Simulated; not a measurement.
# The antisite Si_C (site 1) in SiC (P6_3mc) at charge 0, part 2 of 2

Wanted: the geometry of Si_C (site 1) at charge 0 in SiC (P6_3mc), and the states that it brings. We take a cell of 108 host atoms with 1 C taken out and 1 Si put in.

Plane-wave PAW DFT, r2SCAN; relaxation and single points of a defect supercell.

So far: Set-up; Relaxing the atoms, r2SCAN.

**3. Single point on the relaxed structure**

Level of this step: plane-wave PAW DFT, r2SCAN; single point of a neutral defect supercell on the structure relaxed with r2SCAN; PAW set soft_1.

The relaxed structure is kept and the sampling changed to a 2×2×2 shifted mesh. This run also reports how far each state near the gap is spread.

The sampling is now a 2×2×2 shifted mesh.

File q0.point/input.yaml:

```yaml
crystal:
  checkpoint: "../q0.relax.run"
  host: checkpoint
basis:
  ecutwfc: 500
  xc_grid: 2
hamiltonian:
  xc: r2scan
  pseudopotentials: { kind: paw, paw: { folder: soft_1 } }
kpoints:
  mp_grid: { grid: [2, 2, 2], shift: [0.5, 0.5, 0.5] }
scf:
  occupations: { method: fermi_dirac, width: 0.01 }
  max_iter: 100
output:
  forces: true
  eigenvalues: true
  charged_corrections:
    epsilon: [7.09, 7.09, 7.35]
    static_epsilon: [10.43, 10.43, 10.95]
    defect_position: [0.555556, 0.444444, 0.541528]
  eigenstates: { localisation: true }
  populations: true
  band_densities: [{ bands: [v1, v1] }, { bands: [c1, c1] }]
  write_density: true
  write_potential: true
  volumetric_format: npy
checkpoint:
  read: "../q0.relax.run"
  write: "../q0.point.run"
  compress: false
  write_wavefunctions: false
  write_every: 100000
```

Started as:

```
$ dft run input.yaml --threads 8 --pin off --max-ram 15073MiB --backend cpu --events-out ev --progress --plain --runs-dir out
```

Numbers of over 12 decimals in the logs are rounded to 6 here.

Output:

```text
[...]
crystal.checkpoint: the structure is that of <dir>, a `relax` run, at its step 6: its result, under r2scan at a charge of 0 e; 108 atoms read, 0 with a starting moment; crystal.structure_sha256 for this input is
[...]
Crystal: 108 atoms, lattice volume = 1116.095 Å³
Basis set: ecut = 500 eV, 28399 PW (Γ), exchange–correlation on 144×144×240 points (8 copies of the dense FFT grid, shifted against one another)
Bands: 324, of which v1, the nominal top of the filled ones, is band 216 counted from 1 (215 counted from 0)
Symmetry: 1 space group operations
[...]
k-points: 4 of 8 (time reversal used)
[...]
SCF iter   6: F=-48514.771811 eV  HF=-48514.771811 eV  |F-HF|=1.22e-8  |Δ(HF+E_count)|=   5.03e-8  Δρ=1.86e-6  dr2=4.32e-8  dr2_τ=3.95e-9  ethr=2.31e-11  ⟨swp⟩=15.8  Hψ=10232  notcnv=0
SCF 1 converged in 6 iterations: F = -48514.771811 eV  dr2 = 4.32e-8
[...]
SCF converged after 6 iterations
Free energy (F): -48514.771811 eV
[...]
Internal energy: -48514.771811 eV  (E = F + TS)
E sigma→0 (E₀):  -48514.771811 eV
Fermi energy:    11.050712 eV
[...]
--- Forces (eV/Å), atoms counted from 1 ---
  atom   1  Si     0.04048726    -0.02650093     0.03804108
  atom   2  Si    -0.04951214     0.01735754     0.03339915
  [... 8 atoms left out ...]
  atom  11  C     -0.09653944    -0.05283114    -0.03821439
  [... 11 atoms left out ...]
  atom  23  C     -0.04021501     0.06560700    -0.03859605
  [... 23 atoms left out ...]
  atom  47  C      0.00301349     0.04909801    -0.01883340
  [... 3 atoms left out ...]
  atom  51  Si     0.06458873    -0.03701536     0.02979165
  [... 1 atom left out ...]
  atom  53  Si     0.04638024    -0.00242106     0.02682178
  [... 5 atoms left out ...]
  atom  59  Si    -0.02870734     0.01180509    -0.02102231
  [... 29 atoms left out ...]
  atom  89  Si     0.04184211    -0.02010588     0.06242566
  [... 5 atoms left out ...]
  atom  95  C     -0.04394610    -0.03547281    -0.02701069
  [... 5 atoms left out ...]
  atom 101  Si     0.02318700    -0.03695890     0.02838927
  [... 5 atoms left out ...]
  atom 107  C     -0.00564260     0.10278291    -0.03725680
  [... 1 atom left out ...]
  max |Σ_I F_I| component: 4.51e-2 eV/Å
--- Band table (eV) ---
[...]
[... further k-points left out ...]
--- Löwdin populations: 108 sites ---
  site symbol       q [e]
     0     Si      2.9321
     1     Si      2.9294
  [... 8 atoms left out ...]
    10      C      4.9727
  [... 11 atoms left out ...]
    22      C      4.9717
  [... 23 atoms left out ...]
    46      C      4.9714
  [... 3 atoms left out ...]
    50     Si      3.1704
  [... 1 atom left out ...]
    52     Si      3.1734
  [... 5 atoms left out ...]
    58     Si      4.1953
  [... 29 atoms left out ...]
    88     Si      3.1757
  [... 5 atoms left out ...]
    94      C      4.9713
  [... 5 atoms left out ...]
   100     Si      3.1735
  [... 5 atoms left out ...]
   106      C      4.9727
  [... 1 atom left out ...]
  spilling = 0.010277 (of n_electrons = 432.000000)
--- Band densities, each state counted as filled ---
  window                                       electrons  max residual (eV)  cut levels
  bands: [v1, v1]                               2.000000             3.5e-9           0
  bands: [c1, c1]                               2.000000             3.3e-4           0
```

The job ended after 1.8 min (8 threads of Arm Neoverse V1, shared host; peak memory 8.1 GiB; 14 min of CPU time).

In the SCF lines HF is the Harris–Foulkes energy and dr2 the Hartree energy of the density residual, in eV; the loop may stop once dr2 is under the threshold and the program's other checks hold. Hψ counts applications of the Hamiltonian.

Under r2SCAN at a 2×2×2 shifted mesh the largest force component on this structure is 0.10 eV/Å, so it isn't at rest in these settings.

States next to the filling edge at the first k-point, on the run's own zero (eigenstates.tsv). The participation number counts the atoms that a state is spread over, of 108; bands count from 0.

```
spin  band  energy (eV)  occupation  participation  largest share on  share
both   210        8.874        2.00           70.0               C12   0.03
both   211        8.967        2.00           67.1               C72   0.03
both   212        9.070        2.00           73.8               C31   0.03
both   213        9.292        2.00           23.0              Si59   0.15
both   214        9.551        2.00           17.2              Si59   0.17
both   215        9.722        2.00           13.2              Si59   0.20
both   216       12.274        0.00           98.6              Si51   0.02
both   217       12.315        0.00           97.0              Si88   0.02
both   218       12.553        0.00           96.2              Si76   0.02
both   219       12.610        0.00           94.0              Si75   0.02
both   220       12.853        0.00          104.5              Si59   0.02
```

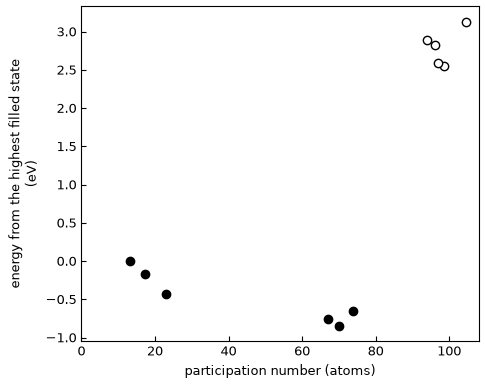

States next to the filling edge at the first k-point: energy against spread. Filled marks are occupied, open marks empty.

Under r2SCAN at the first k-point of a 2×2×2 shifted mesh, the highest filled state is spread over 13 of 108 atoms, and the lowest empty one, 2.55 eV above it, is spread over 99 of 108 atoms.

Valence electrons by atom (Löwdin), nearest atoms first, with the excess over far atoms of the same element, which can also hold differences between inequivalent host sites (the log counts sites from 0):

```
 atom  distance from the centre (Å)  electrons  excess
 Si59                          0.03      4.195   1.255
 Si89                          2.12      3.176   0.235
 Si53                          2.13      3.173   0.233
Si101                          2.13      3.173   0.233
 Si51                          2.17      3.170   0.230
  C47                          3.12      4.971  -0.009
  C95                          3.12      4.971  -0.009
  C11                          3.12      4.973  -0.008
```

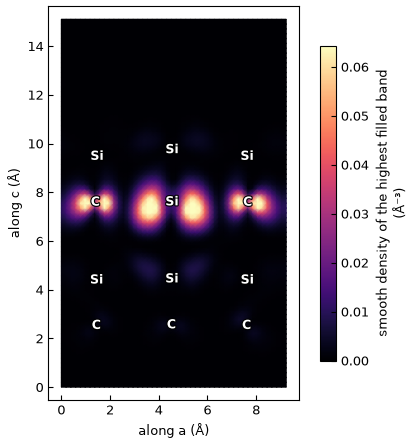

Smooth density of the highest filled band in the ac plane at fractional y = 0.444, through the centre, with atoms of Si and C within 0.45 Å of it.

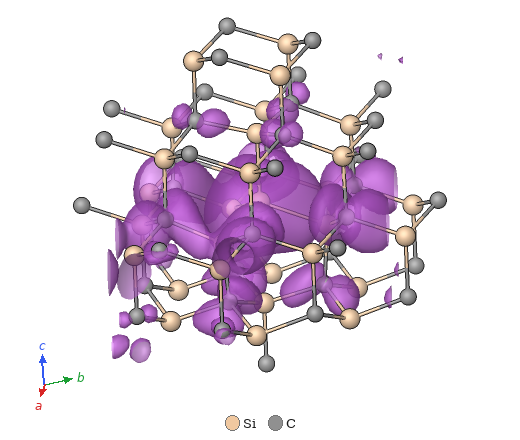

Surface of smooth density of the highest filled band = 0.0073 Å⁻³, which holds about 70 % of the integral of its size. Atoms within 5.5 Å of the centre are drawn.

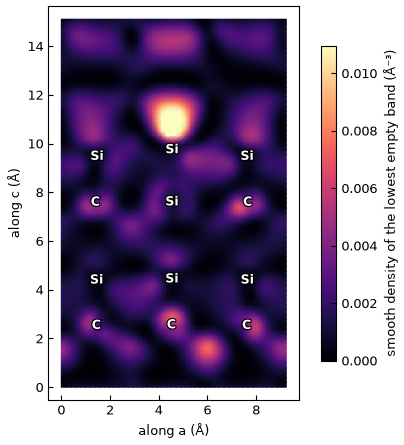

Smooth density of the lowest empty band in the ac plane at fractional y = 0.444, through the centre, with atoms of Si and C within 0.45 Å of it.

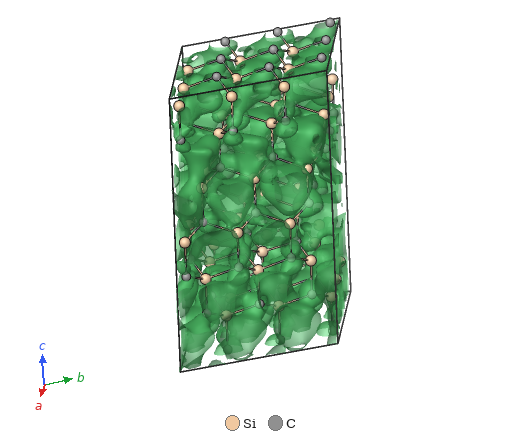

Surface of smooth density of the lowest empty band = 0.0018 Å⁻³, which holds about 70 % of the integral of its size. Bonds to atoms that aren't drawn are left out.

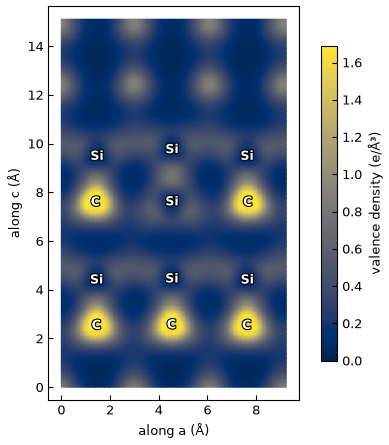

Valence density in the ac plane at fractional y = 0.444, through the centre, with atoms of Si and C within 0.45 Å of it. It is the smooth field of the valence electrons, not physical close to the nuclei.

**4. Results**

```
charge                                                                 : 0
total moment                                                           : none, the run has no spin polarisation
energy gained in the first finished relaxation of this state as set up : 9.56 eV, from the randomly displaced start
largest displacement from the ideal sites                              : 0.28 Å
neighbours of Si59                                                     : Si 2.13, Si 2.14, Si 2.14, Si 2.14, C 3.12, C 3.12, C 3.12, C 3.12, C 3.13, C 3.13, C 3.14, C 3.15, C 3.15, Si 3.16 Å
move of Si59 off its site                                              : 0.03 Å
highest filled state at the first k-point                              : spread over 13 of 108 atoms
lowest empty state at the first k-point                                : 2.55 eV above it, spread over 99 of 108 atoms
```

**Reading.** At charge 0 the cell relaxes by 9.56 eV from its start (a figure that depends in part on that start) in its first finished relaxation; after the last one (r2SCAN) atoms stand up to 0.28 Å from the ideal sites; at the first k-point the highest filled state is spread over 13 of 108 atoms and the lowest empty one lies 2.55 eV above it. place-levels (r2SCAN) holds charge 0 at 0 μB, and puts (+1/0) at 0.12 eV and (0/−1) at 2.41 eV (with band filling) above the valence top, with a gap of 2.37 eV. The energy fell by 9.557 eV from the randomly displaced start; against the sites as typed, Si51 ends farthest off, by 0.28 Å. Limits: r2SCAN makes the gap too small and tends to spread out bound carriers; force components of up to 0.10 eV/Å remain in a run at the final settings.

[Logs are printed without paths, hosts, clocks, repeated set-up lines and the standing remarks that a program may print on its own settings, such as how far it seeks lower states.]

[Hosts, paths, dates, database ids (printed as entryN), source tags and the programs' standing remarks are cut or masked in the printed files.]

[A defect's name tells the site on which it was built; relaxed atoms can leave that site.]

[For some hosts the program warned that the k-mesh of the response run may be too coarse for force constants and the static dielectric constant; such warnings are not shown here.]
